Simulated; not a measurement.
# Cl_F (0) in a 72-atom cell of ZnF2 (P4_2/mnm)

One charge state (0) of a substitutional impurity in ZnF2 (P4_2/mnm), run in a cell of 72 host atoms with 1 F taken out and 1 Cl put in.

Method: plane-wave PAW DFT, PBEsol; relaxation and single points of a defect supercell.

**1. Starting point**

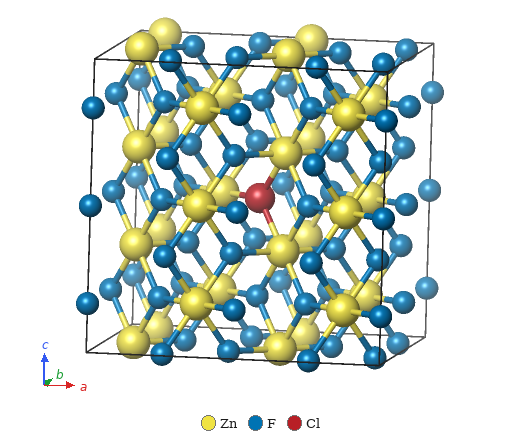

Start, viewed slightly off an axis; zinc yellow, fluorine blue, chlorine red. Bonds to atoms that aren't drawn are left out. Some periodic images of atoms are drawn too.

The cell holds 72 atoms: 24 Zn, 47 F and 1 Cl. Cell: a = 9.434 Å, b = 9.434 Å, c = 9.386 Å, α = 90.0°, β = 90.0°, γ = 90.0°. It derives from ZnF2 (space group P4_2/mnm). Nearest the centre at fractional (0.402, 0.598, 0.500): Cl28 at 0.00 Å, Zn25 at 2.03 Å, Zn68 at 2.04 Å, Zn62 at 2.04 Å, F48 at 2.62 Å, F15 at 2.88 Å, F29 at 2.88 Å, F35 at 2.88 Å.

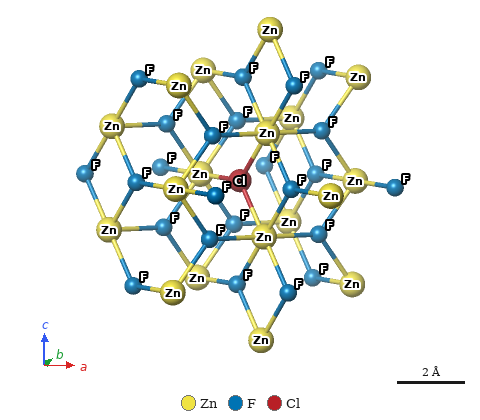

The atoms within 5 Å of the centre.

The host's dielectric constants go in as inputs: (2.57, 2.57, 2.68) for the electrons alone, (8.79, 8.79, 6.75) with the ions, from a response run on this crystal (DFPT, PBEsol) at that run's own cell.

The cell's shortest repeat is 9.4 Å.

**2. Relaxing the atoms, PBEsol**

Random displacements of about 0.05 Å break the site symmetry at the start, so that the relaxation can reach a distorted minimum if there is one. Forces are taken at one point at (¼, ¼, ¼).

Contents of q0.relax/input.yaml:

```yaml
crystal:
  lattice:
    - [9.43438626, 0.0, 0.0]
    - [0.0, 9.43438626, 0.0]
    - [0.0, 0.0, 9.38579051]
  atoms:
    - { symbol: Zn, position: [0.25, 0.25, 0.16666667] }
    - { symbol: Zn, position: [0.0, 0.0, 0.0] }
    - { symbol: F, position: [0.34808194, 0.34808194, 0.0] }
    - { symbol: F, position: [0.40191806, 0.09808194, 0.16666667] }
    - { symbol: F, position: [0.15191806, 0.15191806, 0.0] }
    - { symbol: F, position: [0.09808194, 0.40191806, 0.16666667] }
    - { symbol: Zn, position: [0.25, 0.25, 0.5] }
    - { symbol: Zn, position: [0.0, 0.0, 0.33333333] }
    - { symbol: F, position: [0.34808194, 0.34808194, 0.33333333] }
    - { symbol: F, position: [0.40191806, 0.09808194, 0.5] }
    - { symbol: F, position: [0.15191806, 0.15191806, 0.33333333] }
    - { symbol: F, position: [0.09808194, 0.40191806, 0.5] }
    - { symbol: Zn, position: [0.25, 0.25, 0.83333333] }
    - { symbol: Zn, position: [0.0, 0.0, 0.66666667] }
    - { symbol: F, position: [0.34808194, 0.34808194, 0.66666667] }
    - { symbol: F, position: [0.40191806, 0.09808194, 0.83333333] }
    - { symbol: F, position: [0.15191806, 0.15191806, 0.66666667] }
    - { symbol: F, position: [0.09808194, 0.40191806, 0.83333333] }
    - { symbol: Zn, position: [0.25, 0.75, 0.16666667] }
    - { symbol: Zn, position: [0.0, 0.5, 0.0] }
    - { symbol: F, position: [0.34808194, 0.84808194, 0.0] }
    - { symbol: F, position: [0.40191806, 0.59808194, 0.16666667] }
    - { symbol: F, position: [0.15191806, 0.65191806, 0.0] }
    - { symbol: F, position: [0.09808194, 0.90191806, 0.16666667] }
    - { symbol: Zn, position: [0.25, 0.75, 0.5] }
    - { symbol: Zn, position: [0.0, 0.5, 0.33333333] }
    - { symbol: F, position: [0.34808194, 0.84808194, 0.33333333] }
    - { symbol: Cl, position: [0.40191806, 0.59808194, 0.5] }
    - { symbol: F, position: [0.15191806, 0.65191806, 0.33333333] }
    - { symbol: F, position: [0.09808194, 0.90191806, 0.5] }
    - { symbol: Zn, position: [0.25, 0.75, 0.83333333] }
    - { symbol: Zn, position: [0.0, 0.5, 0.66666667] }
    - { symbol: F, position: [0.34808194, 0.84808194, 0.66666667] }
    - { symbol: F, position: [0.40191806, 0.59808194, 0.83333333] }
    - { symbol: F, position: [0.15191806, 0.65191806, 0.66666667] }
    - { symbol: F, position: [0.09808194, 0.90191806, 0.83333333] }
    - { symbol: Zn, position: [0.75, 0.25, 0.16666667] }
    - { symbol: Zn, position: [0.5, 0.0, 0.0] }
    - { symbol: F, position: [0.84808194, 0.34808194, 0.0] }
    - { symbol: F, position: [0.90191806, 0.09808194, 0.16666667] }
    - { symbol: F, position: [0.65191806, 0.15191806, 0.0] }
    - { symbol: F, position: [0.59808194, 0.40191806, 0.16666667] }
    - { symbol: Zn, position: [0.75, 0.25, 0.5] }
    - { symbol: Zn, position: [0.5, 0.0, 0.33333333] }
    - { symbol: F, position: [0.84808194, 0.34808194, 0.33333333] }
    - { symbol: F, position: [0.90191806, 0.09808194, 0.5] }
    - { symbol: F, position: [0.65191806, 0.15191806, 0.33333333] }
    - { symbol: F, position: [0.59808194, 0.40191806, 0.5] }
    - { symbol: Zn, position: [0.75, 0.25, 0.83333333] }
    - { symbol: Zn, position: [0.5, 0.0, 0.66666667] }
    - { symbol: F, position: [0.84808194, 0.34808194, 0.66666667] }
    - { symbol: F, position: [0.90191806, 0.09808194, 0.83333333] }
    - { symbol: F, position: [0.65191806, 0.15191806, 0.66666667] }
    - { symbol: F, position: [0.59808194, 0.40191806, 0.83333333] }
    - { symbol: Zn, position: [0.75, 0.75, 0.16666667] }
    - { symbol: Zn, position: [0.5, 0.5, 0.0] }
    - { symbol: F, position: [0.84808194, 0.84808194, 0.0] }
    - { symbol: F, position: [0.90191806, 0.59808194, 0.16666667] }
    - { symbol: F, position: [0.65191806, 0.65191806, 0.0] }
    - { symbol: F, position: [0.59808194, 0.90191806, 0.16666667] }
    - { symbol: Zn, position: [0.75, 0.75, 0.5] }
    - { symbol: Zn, position: [0.5, 0.5, 0.33333333] }
    - { symbol: F, position: [0.84808194, 0.84808194, 0.33333333] }
    - { symbol: F, position: [0.90191806, 0.59808194, 0.5] }
    - { symbol: F, position: [0.65191806, 0.65191806, 0.33333333] }
    - { symbol: F, position: [0.59808194, 0.90191806, 0.5] }
    - { symbol: Zn, position: [0.75, 0.75, 0.83333333] }
    - { symbol: Zn, position: [0.5, 0.5, 0.66666667] }
    - { symbol: F, position: [0.84808194, 0.84808194, 0.66666667] }
    - { symbol: F, position: [0.90191806, 0.59808194, 0.83333333] }
    - { symbol: F, position: [0.65191806, 0.65191806, 0.66666667] }
    - { symbol: F, position: [0.59808194, 0.90191806, 0.83333333] }
  host:
    repeats: [2, 2, 3]
    atoms:
      - { symbol: Zn, position: [0.5, 0.5, 0.5] }
      - { symbol: Zn, position: [0.0, 0.0, 0.0] }
      - { symbol: F, position: [0.69616388, 0.69616388, 0.0] }
      - { symbol: F, position: [0.80383612, 0.19616388, 0.5] }
      - { symbol: F, position: [0.30383612, 0.30383612, 0.0] }
      - { symbol: F, position: [0.19616388, 0.80383612, 0.5] }
basis:
  ecutwfc: 420
  xc_grid: 2
hamiltonian:
  xc: pbesol
kpoints:
  mp_grid: { grid: [1, 1, 1], shift: [0.25, 0.25, 0.25] }
scf:
  occupations: { method: fixed }
  max_iter: 100
output:
  forces: true
  charged_corrections:
    epsilon: [2.57, 2.57, 2.68]
    static_epsilon: [8.79, 8.79, 6.75]
    defect_position: [0.401918, 0.598082, 0.5]
relax:
  f_tol: 0.02
  max_steps: 80
  random_displacement: { amplitude: 0.05, seed: 8549 }
checkpoint:
  write: "../q0.relax.run"
  compress: false
  write_wavefunctions: true
  write_every: 100000
```

Run with:

```sh
$ dft run input.yaml --threads 4 --pin off --max-ram 7536MiB --backend cpu --events-out ev --progress --plain --runs-dir out
```

Numbers of over 12 decimals in the logs are rounded to 6 here.

The program printed:

```text
[... repeated set-up lines and file paths are left out, and long positions are rounded to six places ...]
Engine: dft, aarch64-unknown-linux-gnu
Pseudopotentials: kind: paw
Pseudopotential: Zn, paw, valence charge 12, recommended cutoff 420 eV (normal), Zn.paw
Pseudopotential: F, paw, valence charge 7, recommended cutoff 420 eV (normal), F.paw
Pseudopotential: Cl, paw, valence charge 7, recommended cutoff 420 eV (normal), Cl.paw
Functional definition: PBEsol
  exchange = pbesol_x
  correlation = pbesol_c
Crystal: 72 atoms, lattice volume = 835.407 Å³
Basis set: ecut = 420 eV, 16327 PW (Γ), exchange–correlation on 128×128×128 points (8 copies of the dense FFT grid, shifted against one another)
Bands: 384, of which v1, the nominal top of the filled ones, is band 312 counted from 1 (311 counted from 0)
Symmetry: 1 space group operations
k-points: 1
Non-local potential: Zn, projectors of the file, l = 0: 2, l = 1: 2, l = 2: 3, l = 3: 1
Non-local potential: F, projectors of the file, l = 0: 2, l = 1: 2, l = 2: 1
Non-local potential: Cl, projectors of the file, l = 0: 2, l = 1: 2, l = 2: 2
PAW form: soft (Blöchl's): semilocal exchange-correlation on the pseudo side does not see the compensation charge
PAW frozen core: Zn, regenerated for the run's functional, and the local potential with it (the file was generated under x = pbe(κ = 0.804, μ = 0.219515), c = pbe(β = 0.066725))
PAW frozen core: F, regenerated for the run's functional, and the local potential with it (the file was generated under x = pbe(κ = 0.804, μ = 0.219515), c = pbe(β = 0.066725))
PAW frozen core: Cl, regenerated for the run's functional, and the local potential with it (the file was generated under x = pbe(κ = 0.804, μ = 0.219515), c = pbe(β = 0.066725))
PAW one-centre angular grid: Zn, 590 points (default); XC on 64 Gauss nodes
PAW one-centre angular grid: F, 110 points (default); XC on 64 Gauss nodes
PAW one-centre angular grid: Cl, 110 points (default); XC on 64 Gauss nodes
Initial density: superposition of atomic densities (neutral atoms: chi_scale 0, normalization atom), corrected by the library's trained network
Initial wavefunctions: pseudopotential atomic-orbital guess
Functional: x = pbesol(κ = 0.804, μ = 0.123457), c = pbesol(β = 0.046)
SCF iter   1: F=—  HF=-117453.300157 eV  |F-HF|=—  |Δ(HF+E_count)|=         —  Δρ=1.62e-2  dr2=1.33e0  ethr=1.77e-3  ⟨swp⟩=5.0  Hψ=1259  notcnv=0  defer=69
preconditioner: auto → Resta (q_TF=auto, 2.599 Å⁻¹)  ε∞=5.1  [insulator: Δε(μ)=3.859 eV  Ē_g=15.898 eV  n_scr=250 (ndim 8)  ℏωp=32.1 eV  f_vac=0.118  ε∞_Penn≈5.1]
SCF iter   2: F=—  HF=-117452.897215 eV  |F-HF|=—  |Δ(HF+E_count)|=   4.03e-1  Δρ=2.21e-3  dr2=1.84e-2  ethr=2.13e-4  ⟨swp⟩=2.0  Hψ=694  notcnv=0  defer=69
SCF iter   3: F=—  HF=-117452.897562 eV  |F-HF|=—  |Δ(HF+E_count)|=   3.47e-4  Δρ=1.25e-3  dr2=8.16e-3  ethr=2.94e-6  ⟨swp⟩=2.0  Hψ=583  notcnv=0  defer=70
SCF iter   4: F=—  HF=-117452.900532 eV  |F-HF|=—  |Δ(HF+E_count)|=   2.97e-3  Δρ=5.00e-4  dr2=1.09e-3  ethr=1.31e-6  ⟨swp⟩=2.0  Hψ=583  notcnv=0  defer=70
SCF iter   5: F=—  HF=-117452.899835 eV  |F-HF|=—  |Δ(HF+E_count)|=   6.98e-4  Δρ=1.23e-4  dr2=1.17e-4  ethr=1.74e-7  ⟨swp⟩=2.0  Hψ=581  notcnv=0  defer=70
SCF iter   6: F=—  HF=-117452.899968 eV  |F-HF|=—  |Δ(HF+E_count)|=   1.33e-4  Δρ=5.19e-5  dr2=1.87e-5  ethr=1.88e-8  ⟨swp⟩=2.0  Hψ=591  notcnv=0  defer=70
SCF iter   7: F=-117452.899967 eV  HF=-117452.899971 eV  |F-HF|=3.09e-6  |Δ(HF+E_count)|=   3.01e-6  Δρ=3.01e-5  dr2=4.76e-6  ethr=1.60e-9  ⟨swp⟩=4.0  Hψ=1249  notcnv=0
SCF 1 converged in 7 iterations: F = -117452.899967 eV  dr2 = 4.76e-6
  greatest PAW one-centre occupation: 0.995 electrons in one spin orbital (limit 2), on the Zn atom at site 42 (counted from 0), in its partial waves of l = 2
relax step   1: F+E_penalty+E_count = -117452.89996750 eV  Δ(F+E_penalty+E_count) = +0.000e0 eV  max|allowed force component| = 2.918e0 eV/Å  Δτ_max = 0.0000 Å  (7 SCF iters, dr2 threshold 1.00e-5 eV, accepted)
[... the SCF cycles and remarks between the steps are left out from here to the last step ...]
relax step   2: F+E_penalty+E_count = -117454.09116062 eV  Δ(F+E_penalty+E_count) = -1.191e0 eV  max|allowed force component| = 1.190e0 eV/Å  Δτ_max = 0.1424 Å  (6 SCF iters, dr2 threshold 1.00e-4 eV, accepted)
relax step   3: F+E_penalty+E_count = -117454.65112253 eV  Δ(F+E_penalty+E_count) = -5.600e-1 eV  max|allowed force component| = 1.254e-1 eV/Å  Δτ_max = 0.1335 Å  (6 SCF iters, dr2 threshold 8.85e-5 eV, accepted)
relax step   4: F+E_penalty+E_count = -117454.65984936 eV  Δ(F+E_penalty+E_count) = -8.727e-3 eV  max|allowed force component| = 2.676e-2 eV/Å  Δτ_max = 0.0175 Å  (7 SCF iters, dr2 threshold 9.83e-7 eV, accepted)
SCF iter   1: F=—  HF=-117454.658884 eV  |F-HF|=—  |Δ(HF+E_count)|=         —  Δρ=6.32e-4  dr2=1.40e-3  ethr=4.18e-6  ⟨swp⟩=4.0  Hψ=810  notcnv=0  defer=70
SCF iter   2: F=—  HF=-117454.658366 eV  |F-HF|=—  |Δ(HF+E_count)|=   5.18e-4  Δρ=2.96e-4  dr2=3.18e-4  ethr=2.25e-7  ⟨swp⟩=3.0  Hψ=681  notcnv=0  defer=69
SCF iter   3: F=—  HF=-117454.658267 eV  |F-HF|=—  |Δ(HF+E_count)|=   9.86e-5  Δρ=3.32e-5  dr2=7.30e-6  ethr=5.09e-8  ⟨swp⟩=2.0  Hψ=581  notcnv=0  defer=68
SCF iter   4: F=—  HF=-117454.660165 eV  |F-HF|=—  |Δ(HF+E_count)|=   1.90e-3  Δρ=2.30e-5  dr2=2.89e-6  ethr=1.17e-9  ⟨swp⟩=2.0  Hψ=627  notcnv=0  defer=68
SCF iter   5: F=—  HF=-117454.660164 eV  |F-HF|=—  |Δ(HF+E_count)|=   5.71e-7  Δρ=4.37e-6  dr2=2.67e-7  ethr=4.64e-10  ⟨swp⟩=2.0  Hψ=616  notcnv=0  defer=68
SCF iter   6: F=—  HF=-117454.660164 eV  |F-HF|=—  |Δ(HF+E_count)|=   2.76e-9  Δρ=4.02e-6  dr2=1.16e-7  ethr=1.60e-11  ⟨swp⟩=4.0  Hψ=1274  notcnv=0
SCF iter   7: F=-117454.660164 eV  HF=-117454.660164 eV  |F-HF|=2.94e-9  |Δ(HF+E_count)|=   4.43e-8  Δρ=9.42e-7  dr2=1.04e-8  ethr=1.60e-11  ⟨swp⟩=4.0  Hψ=1128  notcnv=0
SCF 5 converged in 7 iterations: F = -117454.660164 eV  dr2 = 1.04e-8
relax step   5: F+E_penalty+E_count = -117454.66016430 eV  Δ(F+E_penalty+E_count) = -3.149e-4 eV  max|allowed force component| = 2.968e-3 eV/Å  Δτ_max = 0.0161 Å  (7 SCF iters, accepted)
NSCF: frozen V_eff on 1 k-points
the band table was solved once a step of the walk had ended and its energy, with any forces and stress, was formed, with the checks that follow a solve (1481 applications of the Hamiltonian). They found nothing against the state; [...]
SCF converged after 7 iterations
Free energy (F): -117454.660164 eV
Harris-Foulkes:  -117454.660164 eV  (|F-HF|=2.94e-9)
Internal energy: -117454.660164 eV  (E = F + TS)
E sigma→0 (E₀):  -117454.660164 eV
Fermi energy:    3.913873 eV
--- Per-component energies (eV) ---
  E_band       = -1218.422590
  E_kinetic    = 12984.459285
  E_local      = -68974.144654  (includes V_loc(G=0)·N_el)
  E_nonlocal   = 18522.193635
  E_hartree    = 27650.272269
  E_xc         = -6997.173168
  E_vxc        = -6073.915463  (∫ρ·V_xc dr)
  E_paw        = -52950.715148  (= ΣΔE_a)
  E_vpaw       = -12977.647600  (= ΣTr[D̂ρ^β])
  E_aug_tail   = 0.086373  (compensation charges beyond the density's cutoff)
  E_ewald      = -47710.848511
  E_core_change = 21.209754  (= ΣΔE_core)
  E_smearing   = -0.000000  (= −TS)
  E_closure    = 0.000000  (closes the sum)
  Σ components = -117454.660164   (vs F -117454.660164, Δ=0.00e0)
--- Forces (eV/Å), atoms counted from 1 ---
  atom   1  Zn     0.00082405     0.00028836    -0.00022529
  atom   2  Zn     0.00042362    -0.00046085     0.00001457
  [... 6 atoms left out ...]
  atom   9  F     -0.00021587     0.00027749    -0.00016258
  [... 5 atoms left out ...]
  atom  15  F     -0.00039535     0.00003506    -0.00004785
  [... 9 atoms left out ...]
  atom  25  Zn    -0.00112205     0.00083678    -0.00024246
  [... 2 atoms left out ...]
  atom  28  Cl     0.00296632    -0.00103166     0.00027765
  atom  29  F     -0.00005453     0.00015877     0.00073284
  [... 5 atoms left out ...]
  atom  35  F      0.00002924    -0.00009892    -0.00047199
  [... 12 atoms left out ...]
  atom  48  F     -0.00012147    -0.00016982     0.00021436
  [... 13 atoms left out ...]
  atom  62  Zn    -0.00128610     0.00133546     0.00093959
  [... 5 atoms left out ...]
  atom  68  Zn    -0.00126255     0.00122608    -0.00114365
  [... 2 atoms left out ...]
  atom  71  F      0.00033489    -0.00042177     0.00009238
  [... 1 atom left out ...]
  max |Σ_I F_I| component: 1.15e-4 eV/Å
--- Band table (eV) ---
  k-point 0: bands = ["-18.0921", "-17.9530", "-17.8171", "-17.7992", [... 376 left out ...] "17.2006", "17.2294", "17.2521", "17.3306"]
--- Relaxed structure (5 steps of the walk, 5 accepted, 0 SCFs on fresh bases) ---
  F+E_penalty+E_count = -117454.66016430 eV   max|allowed force component| = 2.968e-3 eV/Å
  atoms:
    - { symbol: Zn, position: [0.250625, 0.247735, 0.166361] }
    - { symbol: Zn, position: [0.002034, -0.002246, 0.000378] }
    [... 6 atoms left out ...]
    - { symbol: F, position: [0.355858, 0.337359, 0.330349] }
    [... 5 atoms left out ...]
    - { symbol: F, position: [0.355874, 0.337317, 0.670373] }
    [... 9 atoms left out ...]
    - { symbol: Zn, position: [0.230333, 0.769856, 0.500386] }
    [... 2 atoms left out ...]
    - { symbol: Cl, position: [0.395758, 0.601663, 0.500371] }
    - { symbol: F, position: [0.138889, 0.662993, 0.330544] }
    [... 5 atoms left out ...]
    - { symbol: F, position: [0.138840, 0.663050, 0.670274] }
    [... 12 atoms left out ...]
    - { symbol: F, position: [0.605773, 0.394614, 0.500376] }
    [... 13 atoms left out ...]
    - { symbol: Zn, position: [0.512693, 0.487223, 0.324595] }
    [... 5 atoms left out ...]
    - { symbol: Zn, position: [0.512658, 0.487212, 0.676160] }
    [... 2 atoms left out ...]
    - { symbol: F, position: [0.661658, 0.644556, 0.670232] }
    [... 1 atom left out ...]
```

The job ended after 100 s (4 threads of Arm Neoverse V1, shared host; peak memory 2 GiB; 6.4 min of CPU time).

Step by step:

| step | energy less that of the first step (eV) | largest force component (eV/Å) |
| --- | --- | --- |
| 1 | 0.0000 | 2.9181 |
| 2 | -1.1912 | 1.1902 |
| 3 | -1.7512 | 0.1254 |
| 4 | -1.7599 | 0.0268 |
| 5 | -1.7602 | 0.0030 |

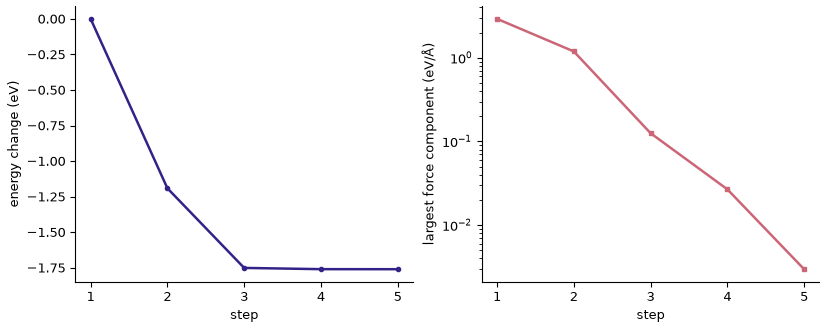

Energy and largest force along the relaxation.

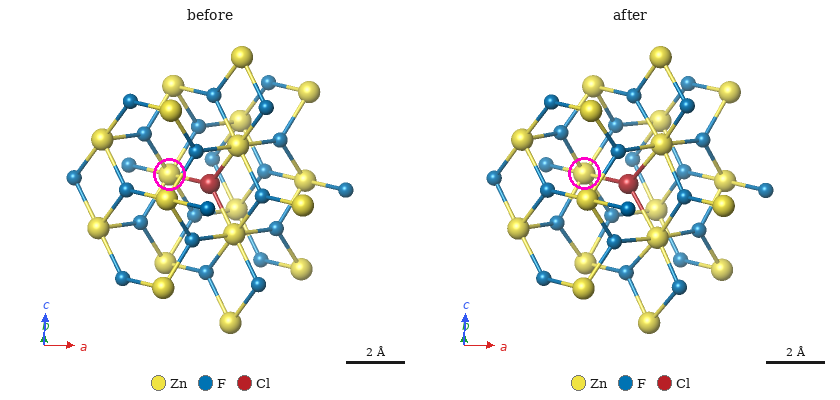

Before and after: the atoms that start within 5 Å of the centre. Zn25, which moves most, is ringed if it is among them.

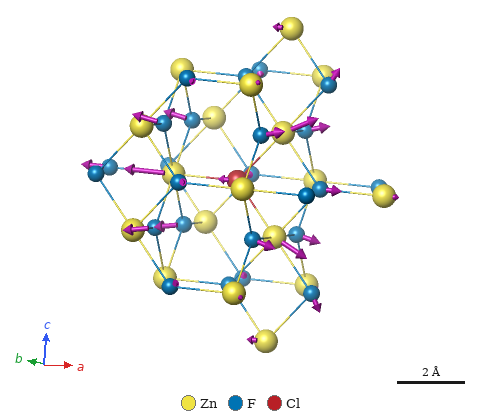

Displacements in the relaxation from the typed sites near the centre, exaggerated, the mean shift taken out; the longest in the cell stands for 0.27 Å.

The atoms that moved most (Å, from the sites as typed, ahead of the random displacement, the mean shift of all atoms taken out):

| atom | dx | dy | dz | length |
| --- | --- | --- | --- | --- |
| Zn25 | -0.186 | 0.190 | 0.000 | 0.266 |
| Zn62 | 0.119 | -0.118 | -0.086 | 0.188 |
| Zn68 | 0.119 | -0.118 | 0.086 | 0.188 |
| F35 | -0.124 | 0.107 | 0.030 | 0.167 |
| F29 | -0.123 | 0.107 | -0.030 | 0.166 |
| F27 | -0.101 | 0.119 | -0.030 | 0.159 |
| F33 | -0.101 | 0.118 | 0.029 | 0.158 |
| F30 | -0.100 | 0.105 | 0.000 | 0.145 |

The largest force component ends at 0.0030 eV/Å, within the tolerance of 0.02 eV/Å. The energy fell by 1.76 eV, counted from the randomly displaced start.

Neighbours of Cl28 at the end:

| atom | distance (Å) |
| --- | --- |
| Zn25 | 2.226 |
| Zn68 | 2.259 |
| Zn62 | 2.259 |
| F48 | 2.782 |
| F29 | 2.958 |
| F35 | 2.959 |
| F33 | 2.966 |
| F27 | 2.967 |
| F9 | 2.984 |
| F15 | 2.984 |
| F65 | 3.000 |
| F71 | 3.000 |

(Part 1 of 2 ends here.)

[Logs are printed without paths, hosts, clocks, repeated set-up lines and the standing remarks that a program may print on its own settings, such as how far it seeks lower states.]

[Hosts, paths, dates, database ids (printed as entryN), source tags and the programs' standing remarks are cut or masked in the printed files.]

[A defect's name tells the site on which it was built; relaxed atoms can leave that site.]

[For some hosts the program warned that the k-mesh of the response run may be too coarse for force constants and the static dielectric constant; such warnings are not shown here.]
